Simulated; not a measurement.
# LiF: why a crystal expands when it is heated

Griceite (LiF), cubic, space group Fm3̄m (No. 225). Phonons at six volumes (LDA) give the vibrational free energy that is added to the static energy. Triangles mark the minima; the curves are shifted so that they don't overlap.

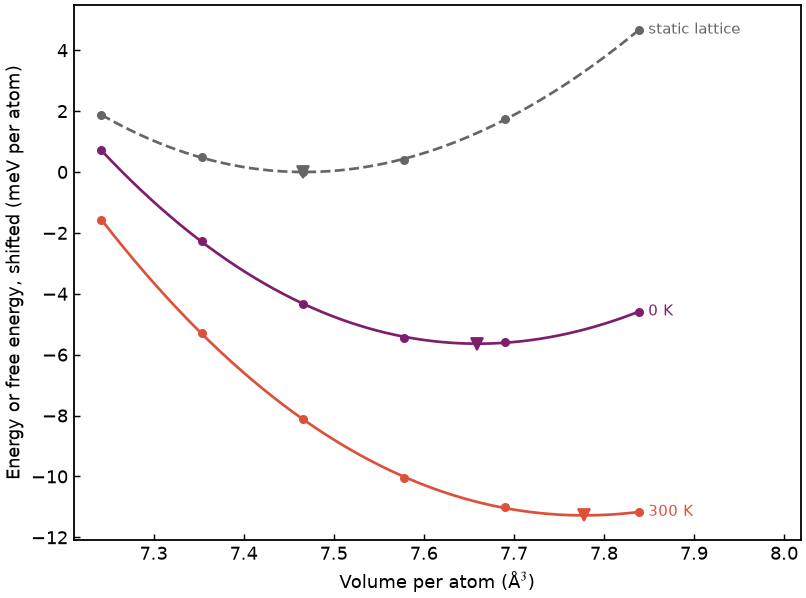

Zero-point vibrations alone move the best volume from 7.47 to 7.66 Å³ per atom, by 2.59 %. At 300 K the minimum lies at 7.78 Å³, 1.5 % above that at 0 K. Where phonons soften on expansion, a larger volume gains entropy, and with temperature that outweighs the elastic cost.

Values given without a source come from calculations.

The run (DFPT phonons, LDA, LiF, 2 atoms, k-mesh 12×12×12, cutoff 420 eV, q-mesh 4×4×4) took 32 s on 4 threads of Arm Neoverse V2, shared host.
